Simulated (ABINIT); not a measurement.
# NaMgF₃: electron bands

NaMgF₃ in the cubic space group Pm3̄m, a = 3.951 Å. The plot shows bands taken from an LDA calculation by ABINIT (a plane-wave cutoff of 1034 eV). Dots are the computed points. Zero is the top of the valence band.

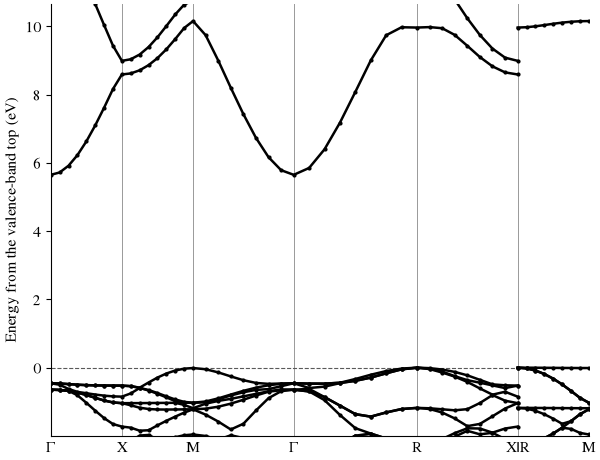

On the lines shown, the highest filled state is at R, the lowest empty one at Γ. That makes an indirect gap of 5.65 eV. Vertical transitions start at 6.11 eV, at Γ. Another maximum, at M, lies only 10 meV lower. Gaps from LDA tend to fall short of measured ones, often by a third or more. The structure is taken as given: this run doesn't tell whether it is the form that the compound takes at room conditions.

| point | highest filled (eV) | lowest empty (eV) | difference (eV) |
| --- | --- | --- | --- |
| Γ | −0.46 | 5.65 | 6.11 |
| X | −0.53 | 8.59 | 9.12 |
| M | −0.01 | 10.16 | 10.17 |
| R | 0.00 | 9.97 | 9.97 |

Measured cost of this study's runs, whether or not they are used above (ABINIT, LDA, NaMgF3, 5 atoms, cutoff 38 Ha), all on 4 MPI ranks of Arm Neoverse V1, shared host:

| run | k-mesh | wall time |
| --- | --- | --- |
| SCF | 6×6×6 | 27 s |
| bands | – | 29 s |

Each time is that of one step. Some steps read the files of earlier runs, which need not all be listed here.
